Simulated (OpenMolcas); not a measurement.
**Energy and gradient calculation, with input and output: CHF2 (part 1 of 3)**

CHF2, multiplicity 2, SMILES F[CH]F, computed with PBE0/pcseg-2, UKS (OpenMolcas 26.06).

The geometry comes from this level: PBE0-D4/def2-TZVP.

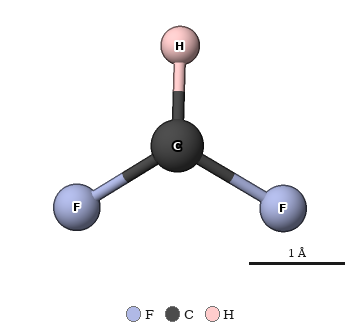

Figure 1. The input geometry (ball-and-stick view, seen on its broad side).

**Input**
```
&GATEWAY
BasLib=$CurrDir
Coord
4
bohr
F     -2.28316710     0.50002153    -0.26777419
C      0.07294343     0.11980864     0.46184906
F      0.81844038    -2.20493244    -0.05593589
H      1.39178329     1.58491330    -0.13813898
Basis=pcseg-2
Group=NoSym
&SEWARD
GridInput
Grid=UltraFine
End of Grid
&SCF
UHF
Spin=2
KSDFT=PBE0
Thresholds=1e-10 1e-07 1e-07 1e-05
PrOrbitals=1 2
&ALASKA
```

Run as:
```bash
export MOLCAS_MEM=1860
pymolcas calc.inp > calc.log
```

**Output**
```
--- Start Module: gateway ---

                                              &GATEWAY

                       available to each process: 1.9 GB of memory, 1 thread

 Basis Set     1 Label: F.PCSEG-2
 Basis set is read from library:.
 basistype.tbl is not found

 Basis Set     2 Label: C.PCSEG-2
 Basis set is read from library:.
 basistype.tbl is not found

 Basis Set     3 Label: F.PCSEG-2
 Basis set is read from library:.
 basistype.tbl is not found

 Basis Set     4 Label: H.PCSEG-2
 Basis set is read from library:.
 basistype.tbl is not found

++    Symmetry information:
      ---------------------

                    Character Table for C1

                             E
                    a        1  x, y, xy, Rz, z, xz, Ry, yz, Rx, I
--

++    Basis set information:
      ----------------------

      Basis set label: F.PCSEG-2.........

      Electronic valence basis set:
      ------------------
      Associated Effective Charge   9.000000 au
      Associated Actual Charge      9.000000 au
      Nuclear Model: Point charge

      Shell  nPrim  nBasis  Cartesian Spherical Contaminant
         s      11       4        X
         p       6       3        X
         d       2       2                 X
         f       1       1                 X

      Basis set label: C.PCSEG-2.........

      Electronic valence basis set:
      ------------------
      Associated Effective Charge   6.000000 au
      Associated Actual Charge      6.000000 au
      Nuclear Model: Point charge

      Shell  nPrim  nBasis  Cartesian Spherical Contaminant
         s      11       4        X
         p       6       3        X
         d       2       2                 X
         f       1       1                 X

      Basis set label: F.PCSEG-2.........

      Electronic valence basis set:
      ------------------
      Associated Effective Charge   9.000000 au
      Associated Actual Charge      9.000000 au
      Nuclear Model: Point charge

      Shell  nPrim  nBasis  Cartesian Spherical Contaminant
         s      11       4        X
         p       6       3        X
         d       2       2                 X
         f       1       1                 X

      Basis set label: H.PCSEG-2.........

      Electronic valence basis set:
      ------------------
      Associated Effective Charge   1.000000 au
      Associated Actual Charge      1.000000 au
      Nuclear Model: Point charge

      Shell  nPrim  nBasis  Cartesian Spherical Contaminant
         s       6       3        X
         p       2       2        X
         d       1       1                 X
--

++    Molecular structure info:
      -------------------------

                    ************************************************
                    **** Cartesian Coordinates / bohr, angstrom ****
                    ************************************************

     Center  Label                x              y              z                     x              y              z
        1      F1              -2.283167       0.500022      -0.267774             -1.208200       0.264600      -0.141700
        2      C2               0.072943       0.119809       0.461849              0.038600       0.063400       0.244400
        3      F3               0.818440      -2.204932      -0.055936              0.433100      -1.166800      -0.029600
        4      H4               1.391783       1.584913      -0.138139              0.736500       0.838700      -0.073100

                    ***************************************
                    *    InterNuclear Distances / bohr    *
                    ***************************************

               1 F1            2 C2            3 F3            4 H4
    1 F1       0.000000
    2 C2       2.495630        0.000000
    3 F3       4.120876        2.495654        0.000000
    4 H4       3.833935        2.060547        3.833851        0.000000

                    *******************************************
                    *    InterNuclear Distances / angstrom    *
                    *******************************************

               1 F1            2 C2            3 F3            4 H4
    1 F1       0.000000
    2 C2       1.320630        0.000000
    3 F3       2.180674        1.320643        0.000000
    4 H4       2.028831        1.090395        2.028786        0.000000

                    **************************************
                    *    Valence Bond Angles / degree    *
                    **************************************
                          Atom centers                 Phi
                      1 F1       2 C2       3 F3       111.30
                      1 F1       2 C2       4 H4       114.26
                      3 F3       2 C2       4 H4       114.25
--

            Nuclear Potential Energy             70.53826848 au

--- Stop Module: gateway /rc=_RC_ALL_IS_WELL_ ---

--- Start Module: seward ---

                                              &SEWARD

                       available to each process: 1.9 GB of memory, 1 thread

               SEWARD will generate:
                  Multipole Moment integrals up to order  2
                  Kinetic Energy integrals
                  Nuclear Attraction integrals (point charge)
                  One-Electron Hamiltonian integrals
                  Velocity integrals
                  Orbital angular momentum around ( -0.5009  -0.5755  -0.0146 )
                  Velocity quadrupole around ( -0.5009  -0.5755  -0.0146 )
                  Two-Electron Repulsion integrals

                   Integrals are discarded if absolute value <: 1.00E-14
                   Integral cutoff threshold is set to       <: 1.00E-16

            Nuclear Potential Energy             70.53826848 au

      Basis set specifications :
      Symmetry species         a
      Basis functions          104

--- Stop Module: seward /rc=_RC_ALL_IS_WELL_ ---
--- Module seward spent 2 seconds ---

--- Start Module: scf ---

                                                &SCF

                       available to each process: 1.9 GB of memory, 1 thread

++    Input section:
      --------------

      Header of the integral files:

      Cartesian coordinates in angstrom:
      -----------------------------------------------------
      No.  Label        X            Y            Z
      -----------------------------------------------------
       1   F1        -1.20820000   0.26460000  -0.14170000
       2   C2         0.03860000   0.06340000   0.24440000
       3   F3         0.43310000  -1.16680000  -0.02960000
       4   H4         0.73650000   0.83870000  -0.07310000
      -----------------------------------------------------
      Nuclear repulsion energy =   70.53826848
--

++    Orbital specifications:
      -----------------------

      Symmetry species               1
                                     a
      Frozen orbitals                0
      Occupied orbitals alpha       13
      Occupied orbitals beta        12
      Secondary orbitals alpha      91
      Secondary orbitals beta       92
      Deleted orbitals               0
      Total number of orbitals     104
      Number of basis functions    104
--

      Molecular charge                           0.000

      Numerical integration parameters
      --------------------------------
      Radial quadrature type:                         MHL
      Size of radial grid:                            99
      Lebedev angular grid:                           41
      Angular grid pruned with the crowding factor:  1.00E+10
                                 and fading factor:  1.00E+01
      Screening threshold for integral computation:   1.00E-11
      Radial quadrature accuracy:                     1.00E-25
      Maximum batch size:                             128
      AO values are stored on disk
      The same grid will be used for all iterations.

      DFT functional specifications
      -----------------------------
      Using Libxc version: 6.2.2
      Please cite the following reference:
      S. Lehtola, C. Steigemann, M. J.T. Oliveira, and M. A.L. Marques.,  SoftwareX 7, 1–5 (2018) doi:10.1016/j.softx.2017.11.002

      * PBEH (PBE0)

++    Optimization specifications:
      ----------------------------

      SCF Algorithm: Conventional USCF
      D(i)-D(i-1) density differences are used
      Number of density matrices in core                 5
      Maximum number of NDDO SCF iterations            400
      Maximum number of HF SCF iterations              400
      Threshold for SCF energy change             1.00E-10
      Threshold for density matrix                1.00E-07
      Threshold for Fock matrix                   1.00E-07
      Threshold for linear dependence             1.00E-09
      Threshold at which DIIS is turned on        1.50E-01
      Maximum depth in the DIIS procedure                5
      Maximum depth in the BFGS Hessian update          30
      Threshold at which QNR/C2DIIS is turned on  7.50E-02
      Threshold for Norm(delta) (QNR/C2DIIS)      1.00E-05
      All orbitals punched on: UHFORB
--

      Input vectors read from INPORB
      Orbital file label: *Guess orbitals

++ Convergence information
                               UHF PBE0       iterations: Energy and convergence statistics

Iter     Tot. PBE0       One-elec.       Two-elec.     Energy      Max Dij or  Max Fij      DNorm      TNorm      AccCon     Time
         Energy          Energy          Energy        Change      Delta Norm                                                in Sec.
   1  -237.869284110  -488.795416452   180.387863858   0.00E+00    3.75E-01*   1.27E-01*    5.39E+00   1.43E+02   None         2.
   2  -237.888998231  -489.309051439   180.881784724  -1.97E-02*   2.76E-01*   1.21E-01*    1.58E+00   1.44E+02   EDIIS        1.
   3  -238.155860164  -491.484017513   182.789888865  -2.67E-01*   1.91E-01*   5.85E-02*    6.43E-01   1.44E+02   EDIIS        1.
   4  -238.132345683  -488.160146041   179.489531875   2.35E-02*   1.93E-02*   2.86E-02*    5.58E-01   1.44E+02   EDIIS        1.
   5  -238.184329603  -489.922728494   181.200130406  -5.20E-02*   6.63E-03*   5.35E-03*    1.06E-01   1.44E+02   c2DIIS       1.
   6  -238.185059589  -490.107131119   181.383803047  -7.30E-04*   5.43E-03*   5.20E-04*    2.78E-02   1.44E+02   QNRc2DIIS    1.
   7  -238.185062675  -490.139260282   181.415929123  -3.09E-06*   2.22E-03*   3.32E-04*    6.96E-03   1.44E+02   QNRc2DIIS    1.
   8  -238.185064504  -490.125735904   181.402402916  -1.83E-06*   6.21E-04*   5.25E-05*    3.65E-03   1.44E+02   QNRc2DIIS    2.
   9  -238.185064550  -490.124568900   181.401235867  -4.62E-08*   2.38E-04*   3.87E-05*    9.67E-04   1.44E+02   QNRc2DIIS    1.
  10  -238.185064560  -490.125817967   181.402484924  -9.61E-09*   8.90E-05*   1.96E-05*    2.55E-04   1.44E+02   QNRc2DIIS    1.
  11  -238.185064563  -490.125326490   181.401993444  -3.25E-09*   1.54E-05*   1.72E-06*    9.77E-05   1.44E+02   QNRc2DIIS    1.
  12  -238.185064563  -490.125354244   181.402021198  -7.05E-11    5.78E-06    5.65E-07*    2.65E-05   1.44E+02   QNRc2DIIS    1.
  13  -238.185064563  -490.125356862   181.402023816  -2.33E-12    2.76E-06    5.17E-07*    7.32E-06   1.44E+02   QNRc2DIIS    1.
  14  -238.185064563  -490.125354868   181.402021822  -3.24E-12    8.30E-07    8.81E-08     3.03E-06   1.44E+02   QNRc2DIIS    1.

       Convergence after  14 Iterations
--

 *****************************************************************************************************************************
 *                                             SCF/KS-DFT Program, Final results                                             *
 *                                                       Final Results                                                       *
 *****************************************************************************************************************************

::    Total KS-DFT energy                            -238.1850645630
      One-electron energy                            -490.1253548682
      Two-electron energy                             181.4020218216
      Nuclear repulsion energy                         70.5382684836
      Kinetic energy (interpolated)                   237.6682285374
      Virial theorem                                    1.0021746113
      Total spin, S(S+1)                                0.7525501114
      Total spin, S                                     0.5012742438
      Max non-diagonal density matrix element           0.0000002796
      Max non-diagonal Fock matrix element              0.0000000428

      All orbitals with orbital energies smaller than  E(LUMO)+0.5 are printed

++    Molecular orbitals:
      -------------------

      Title: UKS-DFT orbitals (alpha)

      Molecular orbitals for symmetry species 1: a

      Basis set list:
        1 F1     1s                 22 F1     3d2+               43 C2     2pz                64 F3     1s                 85 F3     4f2-
        2 F1     1s                 23 F1     3d2+               44 C2     3d2-               65 F3     2px                86 F3     4f1-
        3 F1     1s                 24 F1     4f3-               45 C2     3d2-               66 F3     2px                87 F3     4f0
        4 F1     1s                 25 F1     4f2-               46 C2     3d1-               67 F3     2px                88 F3     4f1+
        5 F1     2px                26 F1     4f1-               47 C2     3d1-               68 F3     2py                89 F3     4f2+
        6 F1     2px                27 F1     4f0                48 C2     3d0                69 F3     2py                90 F3     4f3+
        7 F1     2px                28 F1     4f1+               49 C2     3d0                70 F3     2py                91 H4     1s
        8 F1     2py                29 F1     4f2+               50 C2     3d1+               71 F3     2pz                92 H4     1s
        9 F1     2py                30 F1     4f3+               51 C2     3d1+               72 F3     2pz                93 H4     1s
       10 F1     2py                31 C2     1s                 52 C2     3d2+               73 F3     2pz                94 H4     2px
       11 F1     2pz                32 C2     1s                 53 C2     3d2+               74 F3     3d2-               95 H4     2px
       12 F1     2pz                33 C2     1s                 54 C2     4f3-               75 F3     3d2-               96 H4     2py
       13 F1     2pz                34 C2     1s                 55 C2     4f2-               76 F3     3d1-               97 H4     2py
       14 F1     3d2-               35 C2     2px                56 C2     4f1-               77 F3     3d1-               98 H4     2pz
       15 F1     3d2-               36 C2     2px                57 C2     4f0                78 F3     3d0                99 H4     2pz
       16 F1     3d1-               37 C2     2px                58 C2     4f1+               79 F3     3d0               100 H4     3d2-
       17 F1     3d1-               38 C2     2py                59 C2     4f2+               80 F3     3d1+              101 H4     3d1-
       18 F1     3d0                39 C2     2py                60 C2     4f3+               81 F3     3d1+              102 H4     3d0
       19 F1     3d0                40 C2     2py                61 F3     1s                 82 F3     3d2+              103 H4     3d1+
       20 F1     3d1+               41 C2     2pz                62 F3     1s                 83 F3     3d2+              104 H4     3d2+
       21 F1     3d1+               42 C2     2pz                63 F3     1s                 84 F3     4f3-

  Index Energy  Occupation Coefficients ...

    1  -24.8102    1.0000          1 F1     1s     (-0.960),

    2  -24.8102    1.0000         61 F3     1s     ( 0.960),

    3  -10.3958    1.0000         31 C2     1s     ( 0.996),

    4   -1.3294    1.0000          1 F1     1s     (-0.165),     2 F1     1s     ( 0.227),     3 F1     1s     ( 0.319),    61 F3     1s     (-0.165),
                                  62 F3     1s     ( 0.227),    63 F3     1s     ( 0.319),

    5   -1.2707    1.0000          1 F1     1s     ( 0.177),     2 F1     1s     (-0.247),     3 F1     1s     (-0.349),    61 F3     1s     (-0.178),
                                  62 F3     1s     ( 0.247),    63 F3     1s     ( 0.349),

    6   -0.7331    1.0000          3 F1     1s     (-0.157),     5 F1     2px    ( 0.202),     6 F1     2px    ( 0.165),    31 C2     1s     (-0.178),
                                  32 C2     1s     ( 0.289),    33 C2     1s     ( 0.286),    63 F3     1s     (-0.157),    68 F3     2py    ( 0.201),
                                  69 F3     2py    ( 0.164),

    7   -0.5998    1.0000          8 F1     2py    ( 0.218),     9 F1     2py    ( 0.182),    35 C2     2px    ( 0.180),    36 C2     2px    ( 0.120),
                                  38 C2     2py    ( 0.201),    39 C2     2py    ( 0.133),    65 F3     2px    ( 0.235),    66 F3     2px    ( 0.195),
                                  91 H4     1s     ( 0.163),    92 H4     1s     ( 0.134),

    8   -0.5994    1.0000          5 F1     2px    (-0.291),     6 F1     2px    (-0.247),    35 C2     2px    ( 0.189),    38 C2     2py    (-0.167),
                                  68 F3     2py    ( 0.301),    69 F3     2py    ( 0.255),

    9   -0.5593    1.0000         11 F1     2pz    ( 0.276),    12 F1     2pz    ( 0.231),    41 C2     2pz    ( 0.219),    42 C2     2pz    ( 0.181),
                                  71 F3     2pz    ( 0.289),    72 F3     2pz    ( 0.241),

   10   -0.4839    1.0000         11 F1     2pz    (-0.338),    12 F1     2pz    (-0.283),    71 F3     2pz    ( 0.340),    72 F3     2pz    ( 0.285),

   11   -0.4556    1.0000          8 F1     2py    (-0.365),     9 F1     2py    (-0.310),    65 F3     2px    ( 0.365),    66 F3     2px    ( 0.311),

   12   -0.4459    1.0000          5 F1     2px    ( 0.191),     6 F1     2px    ( 0.161),     8 F1     2py    ( 0.257),     9 F1     2py    ( 0.215),
                                  38 C2     2py    (-0.129),    65 F3     2px    ( 0.226),    66 F3     2px    ( 0.189),    68 F3     2py    ( 0.226),
                                  69 F3     2py    ( 0.190),    91 H4     1s     (-0.173),    92 H4     1s     (-0.193),
```

Cost: the OpenMolcas run behind this (4 atoms in its input) took 31 s of wall time on one thread of Intel Xeon 6975P-C (Granite Rapids). The host was shared, so the time is rough.
